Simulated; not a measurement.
## Geometry relaxation of HF

- system: HF
- method: RKS PBE0-D4/def2-TZVP

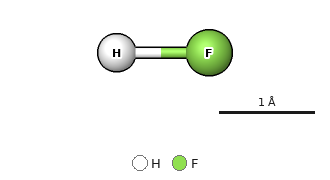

Figure 1. The starting structure (ball-and-stick view, seen on its broad side). Bond lengths as drawn: F–H 0.97 Å.

**Results in brief**

```csv
quantity,value
outcome,converged
total energy,−2731.8032 eV
mean-field energy,−2731.8017 eV
dispersion energy,−0.0015 eV
SCF solution under orbital rotations,stable
largest force (length of the vector) at the end,under 0.001 eV/Å
dipole moment,1.93 D
hardware,"4 threads of Arm Neoverse V1, 23 GiB of memory available, shared host"
wall time,0.65 s (CPU time 1.6 s)
peak memory,0.43 GiB
```

**Input file**
```yaml
crystal:
  periodic: [false, false, false]
  atoms:
    - {symbol: H, position_ang: [1.267138, 1.458321, 0.162670]}
    - {symbol: F, position_ang: [1.147245, 1.718353, 1.093137]}
basis:
  gaussian: {orbitals: def2-TZVP}
hamiltonian: {xc: pbe0, dispersion: d4}
relax: {f_tol: 0.005, max_steps: 200}
```

Launched with:
```bash
dft run in.yaml --threads 4 --pin off --events-out ev --progress --plain --max-ram 9574MiB
```

**What the program printed**
```
Functional definition: PBE0
  name "PBE0"
  cite "Adamo & Barone, J. Chem. Phys. 110, 6158 (1999) doi:10.1063/1.478522"
  cite "Perdew, Burke & Ernzerhof, Phys. Rev. Lett. 77, 3865 (1996) doi:10.1103/PhysRevLett.77.3865"
  parent pbe
  parameter a = 0.25
  parameter kappa = 0.804
  parameter beta = 0.06672455060314922
  exchange = (1 - a)*pbe_x(kappa = kappa, mu = beta*pi^2/3) + a*exact_x
  correlation = pbe_c(beta = beta)
200 factors; their error is unknown
mean field evaluation 1: about -2730.3269 eV, gradient 3.1e1 eV
mean field evaluation 2: about -2728.8321 eV, gradient 4.7e1 eV
mean field evaluation 4: about -2731.7126 eV, gradient 1.5e-1 eV
mean field evaluation 8: about -2731.7252 eV, gradient 1.5e-3 eV
mean field -2731.72517886 eV, -100.3890486931 hartree, gradient 7.0e-6 eV, S^2 0.000000; 0 other end points of the search recorded, 0 dependent functions left out
the calculation of the forces begins
reference -2731.72518798 eV, -100.3890490284 hartree; 5, 5 occupied and 32, 32 virtual orbitals, 200 factors
relax step   1: F+E_penalty+E_count = -2731.72670964 eV  Δ(F+E_penalty+E_count) = +0.000e0 eV  max|allowed force component| = 2.566e0 eV/Å  Δτ_max = 0.0000 Å  (21 SCF iters, accepted)
these checks for a lower state are left out or cut short: starts, cluster_reference, orbital_swaps, neighbouring_geometries, increment
200 factors; their error is unknown
mean field evaluation 16: about -2731.7970 eV, gradient 1.8e-1 eV
mean field -2731.79705616 eV, -100.3916901352 hartree, gradient 2.5e-5 eV, S^2 0.000000; 0 other end points of the search recorded, 0 dependent functions left out
the calculation of the forces begins
reference -2731.79706478 eV, -100.3916904521 hartree; 5, 5 occupied and 32, 32 virtual orbitals, 200 factors
relax step   2: F+E_penalty+E_count = -2731.79857356 eV  Δ(F+E_penalty+E_count) = -7.186e-2 eV  max|allowed force component| = 6.960e-1 eV/Å  Δτ_max = 0.0205 Å  (24 SCF iters, accepted)
these checks for a lower state are left out or cut short: starts, cluster_reference, orbital_swaps, neighbouring_geometries, increment
200 factors; their error is unknown
mean field -2731.80159381 eV, -100.3918568910 hartree, gradient 2.5e-5 eV, S^2 0.000000; 0 other end points of the search recorded, 0 dependent functions left out
the calculation of the forces begins
reference -2731.80160222 eV, -100.3918572000 hartree; 5, 5 occupied and 32, 32 virtual orbitals, 200 factors
relax step   3: F+E_penalty+E_count = -2731.80310649 eV  Δ(F+E_penalty+E_count) = -4.533e-3 eV  max|allowed force component| = 1.093e-1 eV/Å  Δτ_max = 0.0072 Å  (25 SCF iters, accepted)
these checks for a lower state are left out or cut short: starts, cluster_reference, orbital_swaps, neighbouring_geometries, increment
200 factors; their error is unknown
mean field evaluation 32: about -2731.8015 eV, gradient 1.9e-1 eV
mean field -2731.80156526 eV, -100.3918558416 hartree, gradient 2.5e-5 eV, S^2 0.000000; 0 other end points of the search recorded, 0 dependent functions left out
the calculation of the forces begins
reference -2731.80157373 eV, -100.3918561528 hartree; 5, 5 occupied and 32, 32 virtual orbitals, 200 factors
relax step   4: F+E_penalty+E_count = -2731.80307924 eV  Δ(F+E_penalty+E_count) = +2.725e-5 eV  max|allowed force component| = 1.213e-1 eV/Å  Δτ_max = 0.0020 Å  (25 SCF iters, rejected (line search))
these checks for a lower state are left out or cut short: starts, cluster_reference, orbital_swaps, neighbouring_geometries, increment
200 factors; their error is unknown
mean field -2731.80169997 eV, -100.3918607921 hartree, gradient 2.5e-5 eV, S^2 0.000000; 0 other end points of the search recorded, 0 dependent functions left out
the calculation of the forces begins
reference -2731.80170840 eV, -100.3918611021 hartree; 5, 5 occupied and 32, 32 virtual orbitals, 200 factors
relax step   5: F+E_penalty+E_count = -2731.80321326 eV  Δ(F+E_penalty+E_count) = -1.068e-4 eV  max|allowed force component| = 1.971e-4 eV/Å  Δτ_max = 0.0009 Å  (25 SCF iters, accepted)
200 factors; their error is unknown
mean field evaluation 64: about -2731.8017 eV, gradient 6.9e-6 eV
```

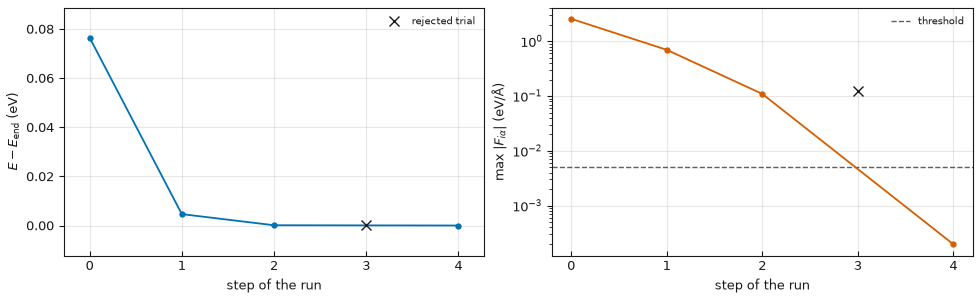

Figure 2. Progress of the relaxation, step by step (the first geometry is step 0 here and step 1 in the log).

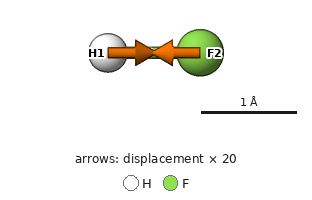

Figure 3. The starting structure with the displacements as orange arrows, magnified 20 times (ball-and-stick view, seen on its broad side). The two geometries are laid on each other by the best rigid fit. After 4 geometry steps the energy has fallen by 0.077 eV. Largest force component: 2.6 eV/Å at the start, 0.0002 eV/Å at the end. The line search rejected the trial step at point 3 (counted from 0) and went back. The largest moves after the best rigid fit, 0.027 Å, are those of H1 and F2. Largest moves by element: F 0.027 Å, H 0.027 Å. Among the contacts that change: H1–F2 0.974 → 0.920 Å. (Atoms are counted from 1 in the order of the input.)

```
mean field -2731.80169997 eV, -100.3918607921 hartree, gradient 2.5e-5 eV, S^2 0.000000; 1 other end points of the search recorded, 0 dependent functions left out
the calculation of the forces begins
reference -2731.80170840 eV, -100.3918611021 hartree; 5, 5 occupied and 32, 32 virtual orbitals, 200 factors
Total energy: -2731.80322170 eV, -100.3919167147 hartree
Atom 0 at     1.263845     1.465462     0.188224 Å, force    -0.000025     0.000055     0.000197 eV/Å
Atom 1 at     1.150538     1.711212     1.067583 Å, force     0.000025    -0.000055    -0.000197 eV/Å
Dipole moment:     0.049363    -0.107061    -0.383096 e Å
```

**Trajectory as extended XYZ (Å, eV, eV/Å), 5 frames, from step=1 to step=5**
```
2
Properties=species:S:1:pos:R:3:forces:R:3 step=1 energy=-2731.72671
H     1.2671    1.4583    0.1627   -0.3306   0.7171   2.5659
F     1.1472    1.7184    1.0931    0.3306  -0.7171  -2.5659
2
Properties=species:S:1:pos:R:3:forces:R:3 step=2 energy=-2731.79857
H     1.2646    1.4638    0.1822   -0.0897   0.1945   0.6960
F     1.1498    1.7129    1.0736    0.0897  -0.1945  -0.6960
2
Properties=species:S:1:pos:R:3:forces:R:3 step=3 energy=-2731.80311
H     1.2637    1.4657    0.1891    0.0141  -0.0305  -0.1093
F     1.1507    1.7110    1.0667   -0.0141   0.0305   0.1093
2
Properties=species:S:1:pos:R:3:forces:R:3 step=4 energy=-2731.80308 accepted=F
H     1.2640    1.4652    0.1872   -0.0156   0.0339   0.1213
F     1.1504    1.7115    1.0686    0.0156  -0.0339  -0.1213
2
Properties=species:S:1:pos:R:3:forces:R:3 step=5 energy=-2731.80321
H     1.2638    1.4655    0.1882    0.0000   0.0001   0.0002
F     1.1505    1.7112    1.0676    0.0000  -0.0001  -0.0002
```
